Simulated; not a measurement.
# TlBr: valence photoemission at four photon energies

TlBr (space group Pm3̄m, No. 221), a = 3.980 Å. Computed with RPBE (a plane-wave cutoff of 420 eV and 8 × 8 × 8 k-points); the density of states was taken on 12 × 12 × 12 k-points. Each shell's density of states is weighted with its atomic cross section and broadened (Gaussian of 0.45 eV, Lorentzian of 0.1 eV growing by 0.05 eV per eV of depth).

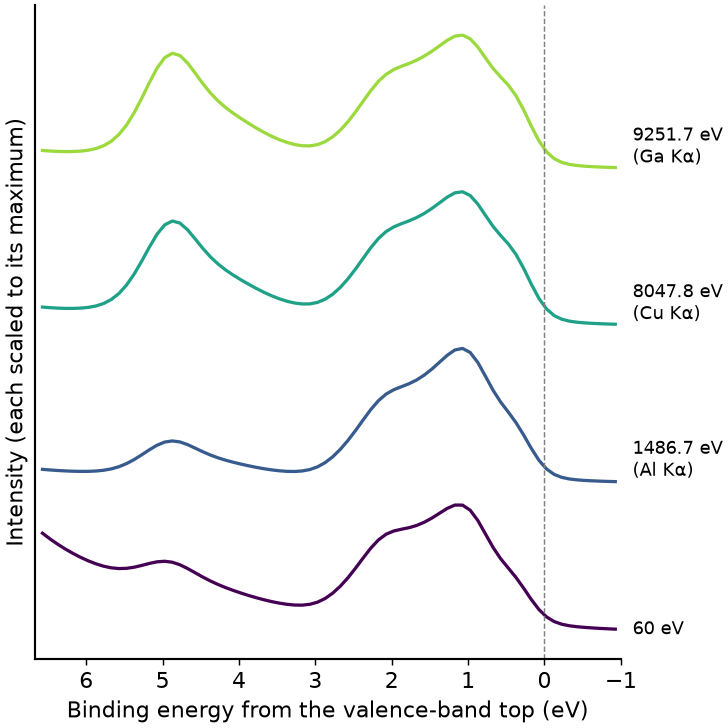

Shares of the plotted intensity:

| photon energy | Br 4p (%) | Tl 5d (%) | Tl 6s (%) |
| --- | --- | --- | --- |
| 60 eV | 37 | 55 | 4 |
| 1486.7 eV (Al Kα) | 73 | 11 | 12 |
| 8047.8 eV (Cu Kα) | 46 | 11 | 36 |
| 9251.7 eV (Ga Kα) | 43 | 10 | 39 |

The strongest peak in the plot stays near 1.1 eV at every photon energy. Tl 6s gives 4 % of the plotted intensity at 60 eV and 39 % at 9251.7 eV. Other strong lines lie outside the plot: Tl 5d at 10.1 eV and Br 4s at 13.4 eV (with 1486.7, 8047.8 and 9251.7 eV photons). Measured levels of such inner shells lie deeper. Spin–orbit coupling, left out here, splits the Tl 5d line. With the lifetime broadening chosen here, their tails reach into the plot and count in the shares.

Measured spectra hold satellites and a background too, and their peaks are shifted by self-energy effects. Spin–orbit coupling is left out. It splits the 6p states of Tl by over 1 eV, so the real states there look different. The Tl 5d level splits in two as well.

Run time: 3.8 s on 2 threads of Arm Neoverse V2, shared host (SCF, bands and DOS, RPBE, TlBr, 2 atoms, k-mesh 8×8×8, cutoff 420 eV, dense mesh 12×12×12).
